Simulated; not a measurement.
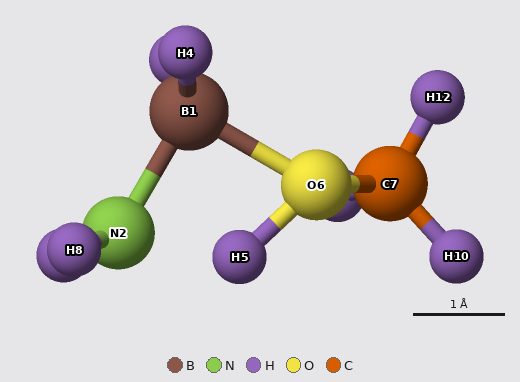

Fig. 1: The structure as given in the input (ball-and-stick view, seen at a tilt; atoms are numbered from 1 in the order of the input). Bond lengths as drawn: B–H 1.18 Å, B–N 1.56 Å, B–O 1.63 Å, C–H 1.09 Å, C–O 1.40 Å, H–N 1.01 Å and H–O 1.17 Å.

# Geometry relaxation of CH$_{8}$BNO

The run: geometry relaxation of CH$_{8}$BNO. Method and program: RKS PBE0-D4/def2-SVP.

The input holds or restrains some coordinates. Forces given for the steps count only the free coordinates. Figures and captions count atoms from 1; the log counts them from 0 in places.

The input
```yaml
crystal:
  periodic: [false, false, false]
  atoms:
    - {symbol: B, position_ang: [-0.969500, -0.392000, 0.261500]}
    - {symbol: N, position_ang: [0.053700, -1.261600, 1.059500]}
    - {symbol: H, position_ang: [-1.186200, -0.788900, -0.832400]}
    - {symbol: H, position_ang: [-1.894300, -0.034500, 0.900300]}
    - {symbol: H, position_ang: [0.625300, -0.051400, 0.773600]}
    - {symbol: O, position_ang: [0.104200, 0.831600, 0.217000]}
    - {symbol: C, position_ang: [0.654200, 1.229300, -1.012900]}
    - {symbol: H, position_ang: [-0.171700, -1.464000, 2.022600]}
    - {symbol: H, position_ang: [0.393600, -2.108700, 0.625800]}
    - {symbol: H, position_ang: [1.537500, 1.845200, -0.824400]}
    - {symbol: H, position_ang: [0.935600, 0.371900, -1.632500]}
    - {symbol: H, position_ang: [-0.082400, 1.823000, -1.557900]}
basis:
  gaussian: {orbitals: def2-SVP}
hamiltonian: {xc: pbe0, dispersion: d4}
relax: {f_tol: 0.04, max_steps: 150, escape_saddle: false, constraints: [{distance: [0, 5]}, {distance: [1, 4]}, {distance: [0, 1]}, {distance: [4, 5]}]}
```

Command:
```bash
dft run in.yaml --threads 4 --pin off --events-out ev --progress --plain --max-ram 9574MiB
```

What the program printed
```
Functional definition: PBE0
  name "PBE0"
  cite "Adamo & Barone, J. Chem. Phys. 110, 6158 (1999) doi:10.1063/1.478522"
  cite "Perdew, Burke & Ernzerhof, Phys. Rev. Lett. 77, 3865 (1996) doi:10.1103/PhysRevLett.77.3865"
  parent pbe
  parameter a = 0.25
  parameter kappa = 0.804
  parameter beta = 0.06672455060314922
  exchange = (1 - a)*pbe_x(kappa = kappa, mu = beta*pi^2/3) + a*exact_x
  correlation = pbe_c(beta = beta)
1073 factors; integrals over basis functions are off by at most 4.7e-4 eV
mean field evaluation 1: about -5364.7743 eV, gradient 5.1e1 eV
mean field evaluation 2: about -5362.8282 eV, gradient 6.0e1 eV
mean field evaluation 4: about -5370.4622 eV, gradient 1.9e0 eV
mean field evaluation 8: about -5370.5153 eV, gradient 2.3e-1 eV
mean field -5370.51543762 eV, -197.3628020664 hartree, gradient 4.1e-5 eV, S^2 0.000000; 0 other end points of the search recorded, 0 dependent functions left out
the calculation of the forces begins
reference -5370.51546464 eV, -197.3628030593 hartree; 17, 17 occupied and 79, 79 virtual orbitals, 1073 factors
relax step   1: F+E_penalty+E_count = -5370.65732897 eV  Δ(F+E_penalty+E_count) = +0.000e0 eV  max|allowed force component| = 8.053e-1 eV/Å  Δτ_max = 0.0000 Å  (25 SCF iters, accepted)
  distance B 0 - O 5 held at 1.628499 Å   reaction = +4.8438e-1 eV/Å
  distance N 1 - H 4 held at 1.368594 Å   reaction = +6.3959e-2 eV/Å
  distance B 0 - N 1 held at 1.562033 Å   reaction = +4.1574e-1 eV/Å
  distance H 4 - O 5 held at 1.166635 Å   reaction = +2.3406e-1 eV/Å
these checks for a lower state are left out or cut short: starts, cluster_reference, orbital_swaps, neighbouring_geometries, increment
1073 factors; integrals over basis functions are off by at most 4.9e-4 eV
mean field evaluation 16: about -5370.4984 eV, gradient 1.5e0 eV
mean field -5370.55152471 eV, -197.3641282425 hartree, gradient 1.1e-5 eV, S^2 0.000000; 0 other end points of the search recorded, 0 dependent functions left out
the calculation of the forces begins
reference -5370.55155185 eV, -197.3641292397 hartree; 17, 17 occupied and 79, 79 virtual orbitals, 1073 factors
relax step   2: F+E_penalty+E_count = -5370.69326353 eV  Δ(F+E_penalty+E_count) = -3.593e-2 eV  max|allowed force component| = 2.266e-1 eV/Å  Δτ_max = 0.0294 Å  (29 SCF iters, accepted)
  distance B 0 - O 5 held at 1.628499 Å   reaction = +2.9117e-1 eV/Å
  distance N 1 - H 4 held at 1.368594 Å   reaction = +1.4939e-2 eV/Å
  distance B 0 - N 1 held at 1.562033 Å   reaction = +1.3459e-1 eV/Å
  distance H 4 - O 5 held at 1.166635 Å   reaction = +2.0261e-1 eV/Å
these checks for a lower state are left out or cut short: starts, cluster_reference, orbital_swaps, neighbouring_geometries, increment
1073 factors; integrals over basis functions are off by at most 5.0e-4 eV
mean field -5370.55618165 eV, -197.3642993821 hartree, gradient 1.1e-5 eV, S^2 0.000000; 0 other end points of the search recorded, 0 dependent functions left out
the calculation of the forces begins
reference -5370.55620882 eV, -197.3643003806 hartree; 17, 17 occupied and 79, 79 virtual orbitals, 1073 factors
relax step   3: F+E_penalty+E_count = -5370.69782879 eV  Δ(F+E_penalty+E_count) = -4.565e-3 eV  max|allowed force component| = 4.921e-2 eV/Å  Δτ_max = 0.0166 Å  (30 SCF iters, accepted)
  distance B 0 - O 5 held at 1.628499 Å   reaction = +2.3147e-1 eV/Å
  distance N 1 - H 4 held at 1.368594 Å   reaction = +1.0083e-2 eV/Å
  distance B 0 - N 1 held at 1.562033 Å   reaction = +3.9803e-2 eV/Å
  distance H 4 - O 5 held at 1.166635 Å   reaction = +1.8216e-1 eV/Å
these checks for a lower state are left out or cut short: starts, cluster_reference, orbital_swaps, neighbouring_geometries, increment
1073 factors; integrals over basis functions are off by at most 4.9e-4 eV
mean field evaluation 32: about -5370.5562 eV, gradient 1.9e-1 eV
mean field -5370.55635501 eV, -197.3643057529 hartree, gradient 1.1e-5 eV, S^2 0.000000; 0 other end points of the search recorded, 0 dependent functions left out
the calculation of the forces begins
reference -5370.55638215 eV, -197.3643067502 hartree; 17, 17 occupied and 79, 79 virtual orbitals, 1073 factors
relax step   4: F+E_penalty+E_count = -5370.69789844 eV  Δ(F+E_penalty+E_count) = -6.964e-5 eV  max|allowed force component| = 8.733e-2 eV/Å  Δτ_max = 0.0165 Å  (30 SCF iters, accepted)
  distance B 0 - O 5 held at 1.628499 Å   reaction = +2.8987e-1 eV/Å
  distance N 1 - H 4 held at 1.368594 Å   reaction = +2.4367e-2 eV/Å
  distance B 0 - N 1 held at 1.562033 Å   reaction = +5.8945e-2 eV/Å
  distance H 4 - O 5 held at 1.166635 Å   reaction = +1.4366e-1 eV/Å
these checks for a lower state are left out or cut short: starts, cluster_reference, orbital_swaps, neighbouring_geometries, increment
1073 factors; integrals over basis functions are off by at most 5.0e-4 eV
mean field -5370.55778545 eV, -197.3643583204 hartree, gradient 1.1e-5 eV, S^2 0.000000; 0 other end points of the search recorded, 0 dependent functions left out
the calculation of the forces begins
reference -5370.55781259 eV, -197.3643593180 hartree; 17, 17 occupied and 79, 79 virtual orbitals, 1073 factors
relax step   5: F+E_penalty+E_count = -5370.69919256 eV  Δ(F+E_penalty+E_count) = -1.294e-3 eV  max|allowed force component| = 2.297e-2 eV/Å  Δτ_max = 0.0185 Å  (30 SCF iters, accepted)
```

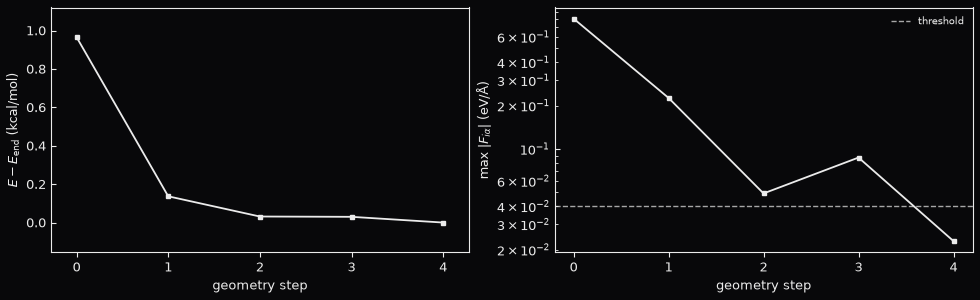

Fig. 2: Progress of the restrained relaxation, step by step (the first geometry is step 0 here and step 1 in the log).

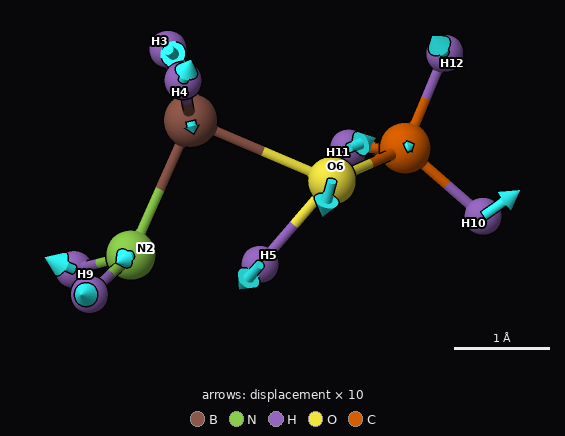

Fig. 3: The starting structure with the displacements as teal arrows, magnified 10 times (ball-and-stick view, seen at a tilt). The two geometries are laid on each other by the best rigid fit. The energy falls by 0.97 kcal/mol in 4 geometry steps. Largest force component: 0.81 eV/Å at the start, 0.023 eV/Å at the end. The largest move after the best rigid fit is that of H10, 0.051 Å. By element the largest moves are H 0.051 Å, O 0.050 Å, N 0.027 Å, B 0.016 Å, C 0.012 Å. Among the contacts that change: B1–H3 1.184 → 1.220 Å, C7–H10 1.093 → 1.101 Å, N2–H8 1.010 → 1.016 Å. Among the angles that change: H5–O6–C7 117.2° → 119.5°. (Atoms are counted from 1 in the order of the input.)

```
  distance B 0 - O 5 held at 1.628499 Å   reaction = +2.6515e-1 eV/Å
  distance N 1 - H 4 held at 1.368594 Å   reaction = +2.4903e-2 eV/Å
  distance B 0 - N 1 held at 1.562033 Å   reaction = +4.7552e-2 eV/Å
  distance H 4 - O 5 held at 1.166635 Å   reaction = +1.6154e-1 eV/Å
1073 factors; integrals over basis functions are off by at most 5.0e-4 eV
mean field -5370.55778545 eV, -197.3643583204 hartree, gradient 1.1e-5 eV, S^2 0.000000; 1 other end points of the search recorded, 0 dependent functions left out
the calculation of the forces begins
reference -5370.55781259 eV, -197.3643593180 hartree; 17, 17 occupied and 79, 79 virtual orbitals, 1073 factors
Total energy: -5370.69921970 eV, -197.3695559334 hartree
Atom 0 at    -0.956033    -0.391130     0.269973 Å, force     0.191201     0.173195     0.027192 eV/Å
Atom 1 at     0.045574    -1.272046     1.082817 Å, force    -0.031306     0.049735    -0.032564 eV/Å
Atom 2 at    -1.150296    -0.795220    -0.864913 Å, force     0.007967    -0.003127     0.019258 eV/Å
Atom 3 at    -1.922388    -0.014773     0.903167 Å, force     0.013425    -0.006831    -0.016633 eV/Å
Atom 4 at     0.657485    -0.089098     0.767782 Å, force    -0.074606     0.090879    -0.083420 eV/Å
Atom 5 at     0.147097     0.805804     0.220340 Å, force    -0.119763    -0.320746     0.102976 eV/Å
Atom 6 at     0.652784     1.240404    -1.016617 Å, force     0.022965     0.005256    -0.021292 eV/Å
Atom 7 at    -0.192388    -1.460556     2.052626 Å, force     0.002747     0.003432    -0.007934 eV/Å
Atom 8 at     0.361426    -2.130250     0.640265 Å, force    -0.002358     0.002781     0.005652 eV/Å
Atom 9 at     1.525675     1.889733    -0.846656 Å, force    -0.008430    -0.001689    -0.002108 eV/Å
Atom 10 at     0.948429     0.394797    -1.663521 Å, force     0.000333     0.011287     0.001835 eV/Å
Atom 11 at    -0.117365     1.822236    -1.545065 Å, force    -0.002176    -0.004174     0.007038 eV/Å
Dipole moment:     0.505443    -0.217034     0.016960 e Å
```

Trajectory as extended XYZ (Å, eV, eV/Å), 5 frames, from step=1 to step=5
```
12
Properties=species:S:1:pos:R:3:forces:R:3 step=1 energy=-5370.65733
B    -0.9695   -0.3920    0.2615    0.8637   0.1780   0.3993
N     0.0537   -1.2616    1.0595   -0.0127   0.2433  -0.0738
H    -1.1862   -0.7889   -0.8324   -0.0783  -0.2439  -0.8053
H    -1.8943   -0.0345    0.9003   -0.6931   0.2201   0.4636
H     0.6253   -0.0514    0.7736   -0.0642   0.1106  -0.1312
O     0.1042    0.8316    0.2170   -0.0288  -0.4255   0.1799
C     0.6542    1.2293   -1.0129   -0.1036  -0.0035   0.2655
H    -0.1717   -1.4640    2.0226   -0.1065  -0.0089   0.2982
H     0.3936   -2.1087    0.6258    0.0901  -0.1631  -0.1964
H     1.5375    1.8452   -0.8244    0.2046   0.1787  -0.0068
H     0.9356    0.3719   -1.6325    0.0905  -0.2525  -0.2070
H    -0.0824    1.8230   -1.5579   -0.1617   0.1666  -0.1860
12
Properties=species:S:1:pos:R:3:forces:R:3 step=2 energy=-5370.69326
B    -0.9673   -0.3903    0.2690    0.3907   0.1647   0.1264
N     0.0529   -1.2636    1.0667   -0.0228   0.0628   0.0065
H    -1.1700   -0.7816   -0.8559   -0.0331  -0.0889  -0.2266
H    -1.9173   -0.0346    0.9173   -0.2018   0.0665   0.1080
H     0.6352   -0.0607    0.7718   -0.0819   0.1161  -0.0975
O     0.1142    0.8263    0.2214   -0.0021  -0.3443   0.1015
C     0.6543    1.2307   -1.0133   -0.0560   0.0095   0.0907
H    -0.1782   -1.4655    2.0341   -0.0275   0.0095   0.0590
H     0.3884   -2.1134    0.6248    0.0132  -0.0172  -0.0674
H     1.5377    1.8593   -0.8344    0.0456   0.0483   0.0033
H     0.9413    0.3711   -1.6403    0.0233  -0.0652  -0.0537
H    -0.0912    1.8222   -1.5610   -0.0476   0.0380  -0.0502
12
Properties=species:S:1:pos:R:3:forces:R:3 step=3 energy=-5370.69783
B    -0.9616   -0.3888    0.2709    0.1837   0.1552   0.0361
N     0.0514   -1.2665    1.0729   -0.0326   0.0206  -0.0004
H    -1.1606   -0.7871   -0.8643    0.0064   0.0000   0.0037
H    -1.9252   -0.0262    0.9151   -0.0002  -0.0004  -0.0165
H     0.6466   -0.0723    0.7685   -0.0913   0.1163  -0.0649
O     0.1281    0.8205    0.2252   -0.0353  -0.3404   0.0421
C     0.6535    1.2340   -1.0132   -0.0147   0.0193   0.0094
H    -0.1844   -1.4639    2.0416    0.0070   0.0099  -0.0113
H     0.3772   -2.1199    0.6276   -0.0099   0.0181  -0.0096
H     1.5333    1.8733   -0.8411   -0.0120   0.0003   0.0005
H     0.9448    0.3768   -1.6465   -0.0010   0.0094   0.0050
H    -0.1031    1.8199   -1.5565   -0.0001  -0.0083   0.0059
12
Properties=species:S:1:pos:R:3:forces:R:3 step=4 energy=-5370.69790
B    -0.9583   -0.3888    0.2700    0.2236   0.1516   0.0267
N     0.0479   -1.2691    1.0778   -0.0368   0.0746   0.0220
H    -1.1541   -0.7908   -0.8641   -0.0019  -0.0033  -0.0037
H    -1.9224   -0.0202    0.9091   -0.0045   0.0095  -0.0108
H     0.6501   -0.0769    0.7796   -0.0474   0.0541  -0.1509
O     0.1412    0.8116    0.2204   -0.1969  -0.2992   0.1642
C     0.6518    1.2367   -1.0166    0.0815  -0.0051  -0.0121
H    -0.1907   -1.4664    2.0454   -0.0090  -0.0040   0.0019
H     0.3719   -2.1221    0.6314    0.0091   0.0042  -0.0090
H     1.5294    1.8791   -0.8450   -0.0043   0.0075  -0.0187
H     0.9438    0.3847   -1.6562    0.0052   0.0129  -0.0189
H    -0.1106    1.8221   -1.5515   -0.0187  -0.0030   0.0093
12
Properties=species:S:1:pos:R:3:forces:R:3 step=5 energy=-5370.69919
B    -0.9560   -0.3911    0.2700    0.1912   0.1732   0.0272
N     0.0456   -1.2720    1.0828   -0.0313   0.0497  -0.0326
H    -1.1503   -0.7952   -0.8649    0.0080  -0.0031   0.0193
H    -1.9224   -0.0148    0.9032    0.0134  -0.0068  -0.0166
H     0.6575   -0.0891    0.7678   -0.0746   0.0909  -0.0834
O     0.1471    0.8058    0.2203   -0.1198  -0.3207   0.1030
C     0.6528    1.2404   -1.0166    0.0230   0.0053  -0.0213
H    -0.1924   -1.4606    2.0526    0.0027   0.0034  -0.0079
H     0.3614   -2.1303    0.6403   -0.0024   0.0028   0.0057
H     1.5257    1.8897   -0.8467   -0.0084  -0.0017  -0.0021
H     0.9484    0.3948   -1.6635    0.0003   0.0113   0.0018
H    -0.1174    1.8222   -1.5451   -0.0022  -0.0042   0.0070
```

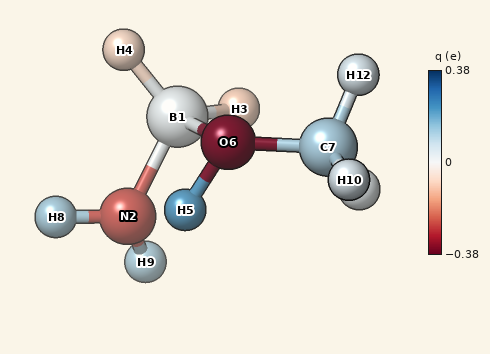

Fig. 4: Mulliken charges, as the colour of each atom (ball-and-stick view, seen at a tilt; atoms are numbered from 1 in the order of the input). By element: B +0.03, N −0.25, H −0.10 to +0.22, O −0.36 and C +0.12 e.

Summary

- outcome: converged under the restraints of the input
- total energy: −5370.6992 eV
- mean-field energy: −5370.5578 eV
- dispersion energy: −0.1414 eV
- SCF solution under orbital rotations: stable
- largest force (length of the vector) at the end, held atoms and coordinates included: 0.358 eV/Å
- dipole moment: 2.64 D
- hardware: 4 threads of Intel Xeon @ 2.50GHz, 180 GiB of memory available, shared host
- wall time: 16 s (CPU time 52 s)
- peak memory: 0.2 GiB
